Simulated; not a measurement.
# Which magnetic order has the lowest energy in RbMnF₃?

RbMnF₃ (space group Pm3̄m, No. 221), a = 4.232 Å. Several collinear patterns were run to self-consistency, and a Heisenberg model was made from the exchange couplings of one of them. Level: LDA+U, with U = 4 eV on Mn d.

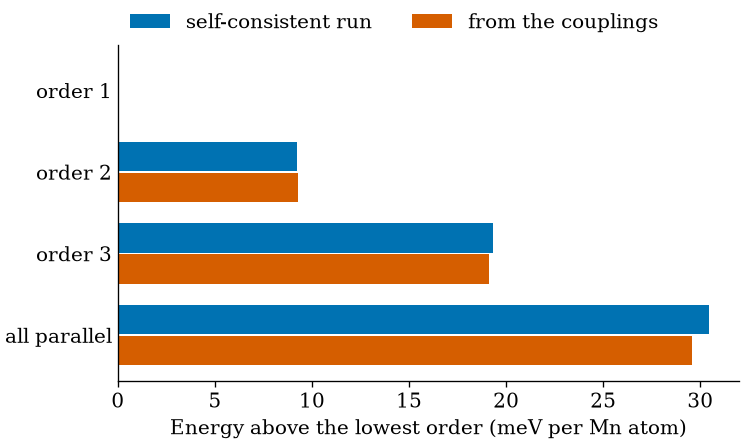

The table tells how many Mn neighbours at a given distance are antiparallel, for the strongest couplings that tell these orders apart (J in meV). Turning one neighbour from parallel to antiparallel adds 2J to the energy per atom.

```
       order  of 6 at 4.23 Å (J = −2.46)  of 12 at 5.99 Å (J = −0.04)  self-consistent (meV)  from couplings (meV)
     order 1                           6                            0                   0.00                  0.00
     order 2                           4                            8                   9.21                  9.28
     order 3                           2                            8                   19.3                  19.1
all parallel                           0                            0                   30.5                  29.6
```

Of the four collinear orders, order 1 is lowest, 9.21 meV under order 2. By the couplings that comes mainly from the neighbours at 4.23 Å, of which 6 point the other way in order 1 and 4 in order 2. The parallel order costs the most, 30.5 meV. Other patterns weren't tried. The couplings were taken from small rotations of the moments in the lowest state alone, yet they place the other orders to within 0.92 meV. The measured Néel temperature is about 83.5 K (arXiv:2110.13026). The cell is a computed one from the Materials Project, not a measured one.

Wall times of the underlying runs (LDA+U, spin-polarised, RbMnF3, cutoff 420 eV), all on 4 threads of Arm Neoverse V1, shared host:

| run | atoms | k-mesh | wall time |
| --- | --- | --- | --- |
| SCF | 5 | 6×6×6 | 2.4 s |
| SCF | 10 | 3×6×6 | 2.9 s |
| SCF | 10 | 6×6×3 | 5.5 s |
| SCF | 10 | 6×3×6 | 5.7 s |
| SCF, exchange couplings and bands, from a saved state | 10 | 3×6×6 | 3.2 min |

Each time is that of one step. Some steps read the files of earlier runs, which need not all be listed here.
